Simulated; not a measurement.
# Single-point calculation of BAsNH$_{5}$

BAsNH$_{5}$, SMILES B[AsH]N, computed with RKS wB97X-V/cc-pVDZ.

The geometry was changed on purpose from one at this level: PBE0-D4/def2-TZVP. Figures and captions count atoms from 1; the log counts them from 0 in places.

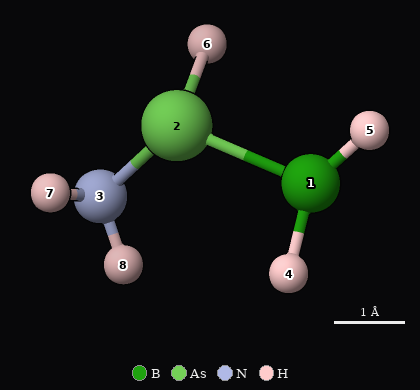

*The structure (ball-and-stick view, seen at a tilt; atoms are numbered from 1 in the order of the input).*

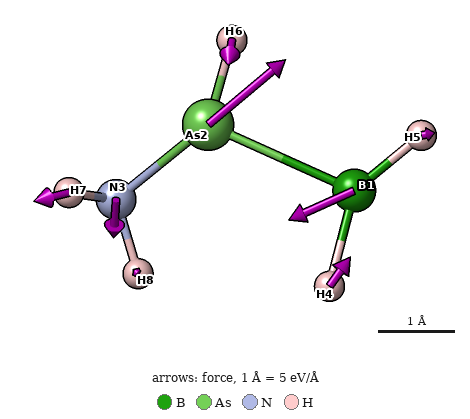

*Forces on the atoms as pink arrows (ball-and-stick view, seen at a tilt; atoms are numbered from 1 in the order of the input).*

The largest act on As2 (6.82 eV/Å); B1 (4.88 eV/Å); N3 (3.43 eV/Å); H7 (2.76 eV/Å), among others. The geometry is not a stationary point of this energy.

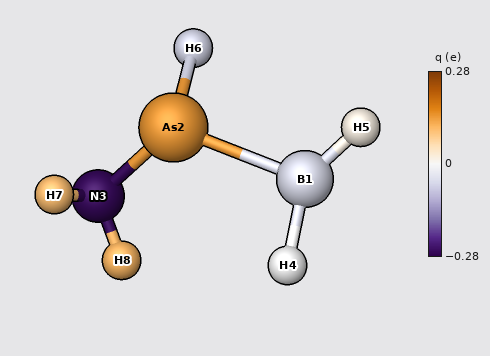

*Mulliken charges, as the colour of each atom (ball-and-stick view, seen at a tilt; atoms are numbered from 1 in the order of the input).*

By element: B −0.05, As +0.14, N −0.26 and H −0.06 to +0.11 e.

These pictures come from the run below.

## Input file
```yaml
crystal:
  periodic: [false, false, false]
  atoms:
    - {symbol: B, position_ang: [-1.240813, 0.775777, -1.070129]}
    - {symbol: As, position_ang: [0.563161, 0.591619, 0.110624]}
    - {symbol: N, position_ang: [0.891608, -0.934202, 0.881456]}
    - {symbol: H, position_ang: [-1.356558, -0.464228, -1.574087]}
    - {symbol: H, position_ang: [-1.625953, 1.855104, -1.290071]}
    - {symbol: H, position_ang: [0.207037, 1.575599, 1.535735]}
    - {symbol: H, position_ang: [1.743813, -1.065881, 0.425109]}
    - {symbol: H, position_ang: [0.242880, -1.669297, 0.558007]}
basis:
  gaussian: {orbitals: cc-pVDZ}
hamiltonian: {xc: {name: wB97X-V}}
output: {forces: true}
```

Launched with:
```bash
dft run in.yaml --threads 2 --pin off --events-out ev --progress --plain --max-ram 4352MiB
```

## The program's output
```
Functional definition: wB97X-V
  name "wB97X-V"
  cite "Mardirossian & Head-Gordon, Phys. Chem. Chem. Phys. 16, 9904 (2014) doi:10.1039/C3CP54374A"
  cite "Becke, J. Chem. Phys. 107, 8554 (1997) doi:10.1063/1.475007"
  cite "Vydrov & Van Voorhis, J. Chem. Phys. 133, 244103 (2010) doi:10.1063/1.3521275"
  parameter omega = 0.3/bohr
  parameter cx = 0.167
  parameter cx1 = 0.603
  parameter cx2 = 1.194
  parameter css0 = 0.556
  parameter css1 = -0.257
  parameter cos0 = 1.219
  parameter cos1 = -1.850
  parameter b = 6.0
  parameter c = 0.01
  exchange = spin_sum(e_x_unif_sr(omega)*poly(b97_u_x, 1 - cx, cx1, cx2)) + cx*exact_x_sr(omega) + exact_x_lr(omega)
  correlation = spin_sum(e_c_pw_same_spin*poly(b97_u_same, css0, css1))
      + integral(e_c_pw_opposite_spin*poly(b97_u_opposite, cos0, cos1)) + vv10(b, c)
812 factors; integrals over basis functions are off by at most 1.3e-3 eV
255 factors; integrals over basis functions are off by at most 1.1e-5 eV
mean field evaluation 1: about -63076.7319 eV, gradient 3.6e1 eV
mean field evaluation 2: about -63077.0474 eV, gradient 3.4e1 eV
mean field evaluation 4: about -63079.3798 eV, gradient 6.6e-1 eV
mean field evaluation 8: about -63079.4498 eV, gradient 6.4e-2 eV
mean field evaluation 16: about -63079.4499 eV, gradient 1.2e-4 eV
mean field -63079.44987456 eV, -2318.1270261032 hartree, gradient 4.4e-5 eV, S^2 0.000000; 0 other end points of the search recorded, 0 dependent functions left out
the calculation of the forces begins
reference -63079.44987295 eV, -2318.1270260440 hartree; 25, 25 occupied and 55, 55 virtual orbitals, 812 factors
Total energy: -63079.44987295 eV, -2318.1270260440 hartree
Atom 0 at    -1.240813     0.775777    -1.070129 Å, force     2.744986    -3.867932     1.145964 eV/Å
Atom 1 at     0.563161     0.591619     0.110624 Å, force    -2.756007     6.235394    -0.033865 eV/Å
Atom 2 at     0.891608    -0.934202     0.881456 Å, force    -1.772977    -2.624012     1.321097 eV/Å
Atom 3 at    -1.356558    -0.464228    -1.574087 Å, force    -0.517964     2.417412     0.386331 eV/Å
Atom 4 at    -1.625953     1.855104    -1.290071 Å, force    -0.644764     0.632429    -0.402234 eV/Å
Atom 5 at     0.207037     1.575599     1.535735 Å, force     0.349033    -1.382401    -2.226656 eV/Å
Atom 6 at     1.743813    -1.065881     0.425109 Å, force     2.248355    -1.508934    -0.553542 eV/Å
Atom 7 at     0.242880    -1.669297     0.558007 Å, force     0.349338     0.098044     0.362904 eV/Å
Dipole moment:    -0.080833    -0.271705    -0.242677 e Å
```

## Key numbers

```tsv
quantity	value
outcome	converged
total energy	−63079.4499 eV
SCF solution under orbital rotations	stable
largest force (length of the vector)	6.817 eV/Å
dipole moment	1.79 D
hardware	2 threads of Arm Neoverse V2, 23 GiB of memory available, shared host
wall time	4.9 s (CPU time 9.5 s)
peak memory	0.35 GiB
```
